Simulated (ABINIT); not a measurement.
# Phonon branches of AlN

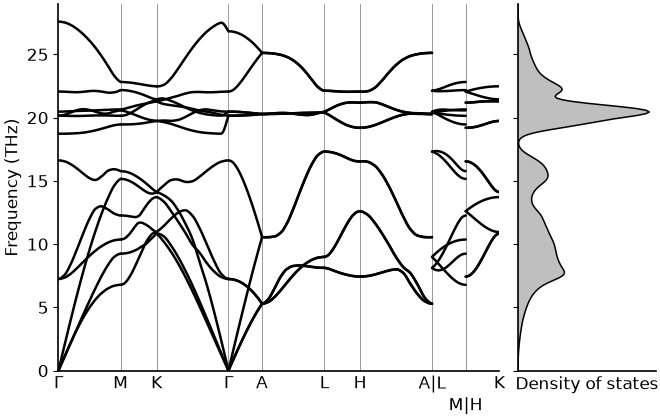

AlN (space group P6₃mc, No. 186); a = 3.082 Å and c = 4.934 Å. The phonons were computed with LDA in ABINIT from force constants that density-functional perturbation theory gave on 4 × 4 × 2 wavevectors (a plane-wave cutoff of 980 eV and 12 × 12 × 6 k-points), at the computed lattice constants. The density of states is smoothed a little.

With four atoms in the primitive cell there are 12 branches, three of them acoustic. Between 17.35 and 18.73 THz there are no modes; this gap parts the lower 6 branches from the upper 6. The density of states peaks near 20.45 THz; half of all modes lie below 17.36 THz.

Measured cost of this study's runs, whether or not they are used above (ABINIT, LDA, AlN, 4 atoms, k-mesh 12×12×6, cutoff 36 Ha), on shared hosts:

| run | q-mesh | hardware | wall time |
| --- | --- | --- | --- |
| single point | – | 16 MPI ranks of Arm Neoverse V2 | 5 s |
| phonons by linear response | 4×4×2 | 16 MPI ranks of Arm Neoverse V2 | 19 min |
| phonon dispersion | 4×4×2 | 1 thread of Arm Neoverse V2 | 1.1 s |

Each time is that of one step. Some steps read the files of earlier runs, which need not all be listed here.
